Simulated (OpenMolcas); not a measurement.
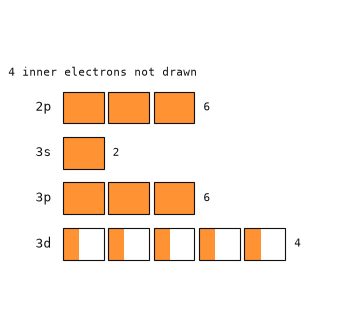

The outer shells of the leading configuration of the lowest level: a box for each of the 2l + 1 orbitals, shaded by the share of the shell that is filled, with the electron count at the right.

Multiconfigurational calculation for Fe⁴⁺ (part 1 of 2)

Fe⁴⁺. Computed at this level: state-averaged CASSCF, active space 4 electrons in the shell 3d, basis ANO-RCC-MB, DKH2 scalar Hamiltonian, spin-orbit coupling by RASSI with atomic mean-field integrals (OpenMolcas).

**Input**
```
&GATEWAY
Coord
1

Fe 0.0 0.0 0.0
Basis=ANO-RCC-MB
Group=XYZ
NoMove
AngMom=0.0 0.0 0.0
AMFI
&SEWARD
&RASSCF
FileOrb=start.orb
Symmetry=1
Spin=5
nActEl=4 0 0
Inactive=3 6
Ras2=5 0
CIRoot=5 5 1
SDav=5
CIMx=300
Iter=120 100
PrWF=0.3
OrbListing=Nothing
MaxOrb=0
Atom
>>> COPY $Project.JobIph JOB001
&RASSCF
FileOrb=start.orb
Symmetry=1
Spin=3
nActEl=4 0 0
Inactive=3 6
Ras2=5 0
CIRoot=45 45 1
SDav=45
CIMx=300
Iter=120 100
PrWF=0.3
OrbListing=Nothing
MaxOrb=0
Atom
>>> COPY $Project.JobIph JOB002
&RASSCF
FileOrb=start.orb
Symmetry=1
Spin=1
nActEl=4 0 0
Inactive=3 6
Ras2=5 0
CIRoot=50 50 1
SDav=50
CIMx=300
Iter=120 100
PrWF=0.3
OrbListing=Nothing
MaxOrb=0
Atom
>>> COPY $Project.JobIph JOB003
&RASSI
NrOfJobIphs=3 5 45 50
1 2 3 4 5
1 2 3 4 5 6 7 8 9 10 11 12 13 14 15 16 17 18 19 20 21 22 23 24 25 26 27
28 29 30 31 32 33 34 35 36 37 38 39 40 41 42 43 44 45
1 2 3 4 5 6 7 8 9 10 11 12 13 14 15 16 17 18 19 20 21 22 23 24 25 26 27
28 29 30 31 32 33 34 35 36 37 38 39 40 41 42 43 44 45 46 47 48 49 50
IphNames
JOB001
JOB002
JOB003
EJob
SpinOrbit
DIPRint=1.0
SOCoupling=1000.0
Subsets=2
MEES
Property=10
'ANGMOM' 1 'ANGMOM' 2 'ANGMOM' 3 'MLTPL  1' 1 'MLTPL  1' 2 'MLTPL  1' 3
'AMFI' 1 'AMFI' 2 'AMFI' 3 'MLTPL  2' 6
SOProperty=3
'ANGMOM' 1 'ANGMOM' 2 'ANGMOM' 3
```

The file start.orb holds starting orbitals from an earlier step. A driver script formed the levels outside the program, from RASSI's spin-orbit matrix and the active-space energies, averaged over the components of each term or state.

Hardware: 1 CPU thread, shared host.

Command:
```bash
OMP_NUM_THREADS=1 MOLCAS_MEM=1689 MOLCAS_PROJECT=a pymolcas a.inp > a.log  # once for each step of the input, in one work folder
```

**The program's output (extracts)**
```
--- SEWARD ---
Basis set label: FE.ANO-RCC...4S3P1D.

      Electronic valence basis set:
      ------------------
      Associated Effective Charge  26.000000 au
      Associated Actual Charge     26.000000 au
      Nuclear Model: Point charge

      Shell  nPrim  nBasis  Cartesian Spherical Contaminant
         s      21       4        X
         p      15       3        X
         d      10       1                 X
                  Relativistic Douglas-Kroll-Hess integrals:
                    - DKH order of Hamiltonian: 2
                    - DKH order of Properties : 0
                  Atomic mean-field integrals
--- RASSCF ---
Wave function specifications:
      -----------------------------

      Number of closed shell electrons          18
      Number of electrons in active shells       4
      Max number of holes in RAS1 space          0
      Max nr of electrons in RAS3 space          0
      Number of inactive orbitals                9
      Number of active orbitals                  5
      Number of secondary orbitals               4
      Spin quantum number                      2.0
      State symmetry                             1
Orbital specifications:
      -----------------------

      Symmetry species                           1   2
                                                ag  au
      Frozen orbitals                            0   0
      Inactive orbitals                          3   6
      Active orbitals                            5   0
      RAS1 orbitals                              0   0
      RAS2 orbitals                              5   0
      RAS3 orbitals                              0   0
      Secondary orbitals                         1   3
      Deleted orbitals                           0   0
      Number of basis functions                  9   9
      Number of CSFs                             5
      Number of root(s) required                 5
      Iter CI   SX   CI       RASSCF       Energy    max ROT     max BLB   max BLB  Level Ln srch  Step   QN
          iter iter root      energy       change     param      element    value   shift minimum  type update
 Nr of preliminary CI iterations:   1
      Total energies have been shifted. Add                -1000.00 au
        1   1    4    0  -266.90225597    0.00E+00  -4.34E-02    4   7 2  3.74E-01*  0.00   0.00    SX    NO
        2   1    4    0  -266.95918337   -5.69E-02* -3.09E-03    6   9 2  2.61E-02*  0.00   0.00    SX    NO
        3   1    3    0  -266.95946712   -2.84E-04* -2.03E-04    4   7 2  1.71E-03*  0.00   0.00    SX    NO
        4   1    3    0  -266.95946835   -1.24E-06* -1.34E-05    6   9 2  1.13E-04*  0.00   0.00    SX    NO
        5   1    2    0  -266.95946836   -5.45E-09   9.47E-07    4   7 2  7.47E-06   0.00   1.07    QN   YES
      Convergence after  5 iterations
        6   1    2    0  -266.95946836   -2.43E-11   9.47E-07    1   7 2  1.38E-07   0.00   1.07    QN   YES
      Natural orbitals and occupation numbers for root  1
      sym 1:   1.000000   1.000000  -0.000000   1.000000   1.000000
      Natural orbitals and occupation numbers for root  2
      sym 1:   1.000000   1.000000   1.000000   0.000000   1.000000
      Natural orbitals and occupation numbers for root  3
      sym 1:   1.000000  -0.000000   1.000000   1.000000   1.000000
::    RASSCF root number  1 Total energy:  -1266.95946836
::    RASSCF root number  2 Total energy:  -1266.95946836
::    RASSCF root number  3 Total energy:  -1266.95946836
::    RASSCF root number  4 Total energy:  -1266.95946836
::    RASSCF root number  5 Total energy:  -1266.95946836
--- RASSCF ---
Wave function specifications:
      -----------------------------

      Number of closed shell electrons          18
      Number of electrons in active shells       4
      Max number of holes in RAS1 space          0
      Max nr of electrons in RAS3 space          0
      Number of inactive orbitals                9
      Number of active orbitals                  5
      Number of secondary orbitals               4
      Spin quantum number                      1.0
      State symmetry                             1
Orbital specifications:
      -----------------------

      Symmetry species                           1   2
                                                ag  au
      Frozen orbitals                            0   0
      Inactive orbitals                          3   6
      Active orbitals                            5   0
      RAS1 orbitals                              0   0
      RAS2 orbitals                              5   0
      RAS3 orbitals                              0   0
      Secondary orbitals                         1   3
      Deleted orbitals                           0   0
      Number of basis functions                  9   9
      Number of CSFs                            45
      Number of root(s) required                45
      Iter CI   SX   CI       RASSCF       Energy    max ROT     max BLB   max BLB  Level Ln srch  Step   QN
          iter iter root      energy       change     param      element    value   shift minimum  type update
 Nr of preliminary CI iterations:   1
      Total energies have been shifted. Add                -1000.00 au
        1   1    2    0  -266.81510342    0.00E+00  -2.33E-09    2   7 2  1.38E-07   0.00   0.00    SX    NO
        2   1    1    0  -266.81510342   -4.55E-13   0.00E+00    1   9 2  1.55E-09   0.00   0.00    SX    NO
        3   1    1    0  -266.81510342   -6.82E-13   0.00E+00    2   7 2  1.55E-09   0.00   0.00    SX    NO
        4   1    1    0  -266.81510342    6.82E-13   0.00E+00    2   7 2  1.55E-09   0.00   0.00    SX    NO
      Convergence after  4 iterations
        5   1    1    0  -266.81510342    4.55E-13   0.00E+00    3   8 2  1.55E-09   0.00   0.00    SX    NO
      Natural orbitals and occupation numbers for root  1
      sym 1:   1.009135   1.073707   0.487431   0.775865   0.653862
      Natural orbitals and occupation numbers for root  2
      sym 1:   0.441273   0.684810   0.859152   0.938688   1.076077
      Natural orbitals and occupation numbers for root  3
      sym 1:   0.622521   0.731091   1.104694   0.537610   1.004084
::    RASSCF root number  1 Total energy:  -1266.86585334
::    RASSCF root number  2 Total energy:  -1266.86585334
::    RASSCF root number  3 Total energy:  -1266.86585334
::    RASSCF root number  4 Total energy:  -1266.86585334
::    RASSCF root number  5 Total energy:  -1266.86585334
::    RASSCF root number  6 Total energy:  -1266.86585334
::    RASSCF root number  7 Total energy:  -1266.86585334
::    RASSCF root number  8 Total energy:  -1266.86585334
::    RASSCF root number  9 Total energy:  -1266.86585334
::    RASSCF root number 10 Total energy:  -1266.86585334
::    RASSCF root number 11 Total energy:  -1266.86585334
::    RASSCF root number 12 Total energy:  -1266.85519291
::    RASSCF root number 13 Total energy:  -1266.85519291
::    RASSCF root number 14 Total energy:  -1266.85519291
::    RASSCF root number 15 Total energy:  -1266.85183934
::    RASSCF root number 16 Total energy:  -1266.85183934
::    RASSCF root number 17 Total energy:  -1266.85183934
::    RASSCF root number 18 Total energy:  -1266.85183934
::    RASSCF root number 19 Total energy:  -1266.85183934
::    RASSCF root number 20 Total energy:  -1266.85183934
::    RASSCF root number 21 Total energy:  -1266.85183934
::    RASSCF root number 22 Total energy:  -1266.84074804
::    RASSCF root number 23 Total energy:  -1266.84074804
::    RASSCF root number 24 Total energy:  -1266.84074804
::    RASSCF root number 25 Total energy:  -1266.84074804
::    RASSCF root number 26 Total energy:  -1266.84074804
::    RASSCF root number 27 Total energy:  -1266.84074804
::    RASSCF root number 28 Total energy:  -1266.84074804
::    RASSCF root number 29 Total energy:  -1266.84074804
::    RASSCF root number 30 Total energy:  -1266.84074804
--- RASSCF ---
Wave function specifications:
      -----------------------------

      Number of closed shell electrons          18
      Number of electrons in active shells       4
      Max number of holes in RAS1 space          0
      Max nr of electrons in RAS3 space          0
      Number of inactive orbitals                9
      Number of active orbitals                  5
      Number of secondary orbitals               4
      Spin quantum number                      0.0
      State symmetry                             1
Orbital specifications:
      -----------------------

      Symmetry species                           1   2
                                                ag  au
      Frozen orbitals                            0   0
      Inactive orbitals                          3   6
      Active orbitals                            5   0
      RAS1 orbitals                              0   0
      RAS2 orbitals                              5   0
      RAS3 orbitals                              0   0
      Secondary orbitals                         1   3
      Deleted orbitals                           0   0
      Number of basis functions                  9   9
      Number of CSFs                            50
      Number of root(s) required                50
      Iter CI   SX   CI       RASSCF       Energy    max ROT     max BLB   max BLB  Level Ln srch  Step   QN
          iter iter root      energy       change     param      element    value   shift minimum  type update
 Nr of preliminary CI iterations:   1
      Total energies have been shifted. Add                -1000.00 au
        1   1    1    0  -266.74292095    0.00E+00   0.00E+00    3   8 2  1.55E-09   0.00   0.00    SX    NO
        2   1    1    0  -266.74292095   -9.09E-13   0.00E+00    3   8 2  1.55E-09   0.00   0.00    SX    NO
        3   1    1    0  -266.74292095   -4.55E-13   0.00E+00    3   8 2  1.55E-09   0.00   0.00    SX    NO
        4   1    1    0  -266.74292095    1.36E-12   0.00E+00    3   8 2  1.55E-09   0.00   0.00    SX    NO
      Convergence after  4 iterations
        5   1    1    0  -266.74292095   -1.59E-12   0.00E+00    3   8 2  1.55E-09   0.00   0.00    SX    NO
      Natural orbitals and occupation numbers for root  1
      sym 1:   1.175139   0.390349   0.878361   0.622991   0.933160
      Natural orbitals and occupation numbers for root  2
      sym 1:   0.546714   0.426487   1.073661   1.152143   0.800995
      Natural orbitals and occupation numbers for root  3
      sym 1:   0.624746   1.154218   0.908597   0.318274   0.994164
::    RASSCF root number  1 Total energy:  -1266.81904584
::    RASSCF root number  2 Total energy:  -1266.81904584
::    RASSCF root number  3 Total energy:  -1266.81904584
::    RASSCF root number  4 Total energy:  -1266.81904584
::    RASSCF root number  5 Total energy:  -1266.81904584
::    RASSCF root number  6 Total energy:  -1266.81904584
::    RASSCF root number  7 Total energy:  -1266.81904584
::    RASSCF root number  8 Total energy:  -1266.81904584
::    RASSCF root number  9 Total energy:  -1266.81904584
::    RASSCF root number 10 Total energy:  -1266.81904584
::    RASSCF root number 11 Total energy:  -1266.81904584
::    RASSCF root number 12 Total energy:  -1266.81904584
::    RASSCF root number 13 Total energy:  -1266.81904584
::    RASSCF root number 14 Total energy:  -1266.81158744
::    RASSCF root number 15 Total energy:  -1266.81158744
::    RASSCF root number 16 Total energy:  -1266.81158744
::    RASSCF root number 17 Total energy:  -1266.81158744
::    RASSCF root number 18 Total energy:  -1266.81158744
::    RASSCF root number 19 Total energy:  -1266.81158744
::    RASSCF root number 20 Total energy:  -1266.81158744
::    RASSCF root number 21 Total energy:  -1266.81158744
::    RASSCF root number 22 Total energy:  -1266.81158744
::    RASSCF root number 23 Total energy:  -1266.78679180
::    RASSCF root number 24 Total energy:  -1266.77387465
::    RASSCF root number 25 Total energy:  -1266.77387465
::    RASSCF root number 26 Total energy:  -1266.77387465
::    RASSCF root number 27 Total energy:  -1266.77387465
::    RASSCF root number 28 Total energy:  -1266.77387465
::    RASSCF root number 29 Total energy:  -1266.74372994
::    RASSCF root number 30 Total energy:  -1266.74372994
```

(Continued in part 2.) Outcome of the run: converged.

Timing: the OpenMolcas run behind this took 25 s of wall time on one thread (processor not recorded).
